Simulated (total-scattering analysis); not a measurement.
# Hcp Co on heating

448 atoms of hcp Co were heated step by step at zero pressure. The method: classical molecular dynamics, 2NN MEAM potential (Wang, Kwon, Kim and Lee, npj Comput. Mater. 9, 60 (2023)). Each point is an average over 5.2 ps; the energy holds the mean potential energy and 3/2 kT of motion.

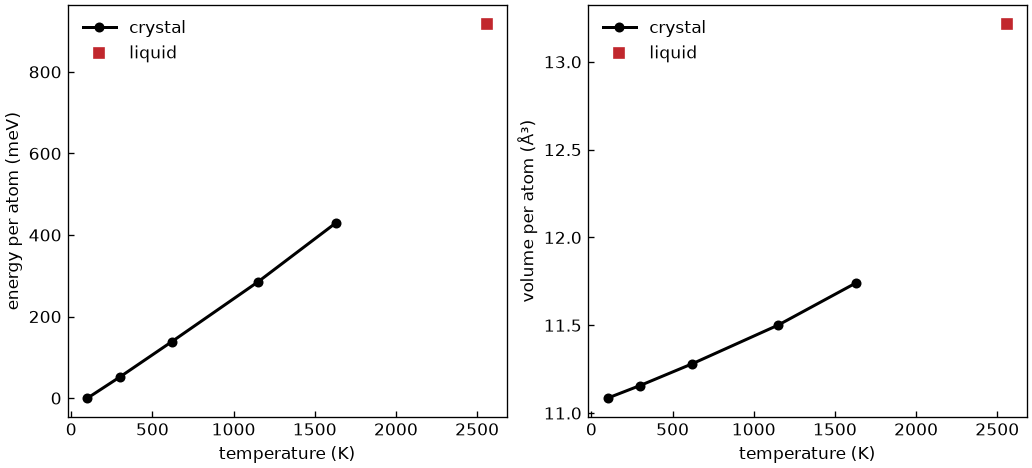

In the crystal the energy rises in a nearly straight line. Up to 620 K its slope is 3.10 k per atom (k is Boltzmann's constant). Classical mechanics gives 3 k for atoms on harmonic springs, half in motion and half in the springs: the rule of Dulong and Petit. Quantum effects, which this run leaves out, would lower it at low temperature. The volume per atom grows with it. A straight line up to 620 K means a linear expansion coefficient of 11 × 10⁻⁶ per K (a third of the relative slope of the volume). That is this potential's value, not a measured one. The crystal still holds at 1630 K, and the run at 2560 K is liquid. A periodic crystal has no surface where melting could begin and overheats, so these runs only say that the potential's melting point lies below 2560 K. Against the crystal's line, carried on to 2560 K, the liquid lies about 208 meV per atom higher and takes 8 % more room.

The run (LAMMPS, dynamics of 29037 steps in all, Co, 448 atoms) took 4.4 min on 1 thread of Intel Xeon Platinum 8375C at 2.90GHz (Ice Lake), shared host.
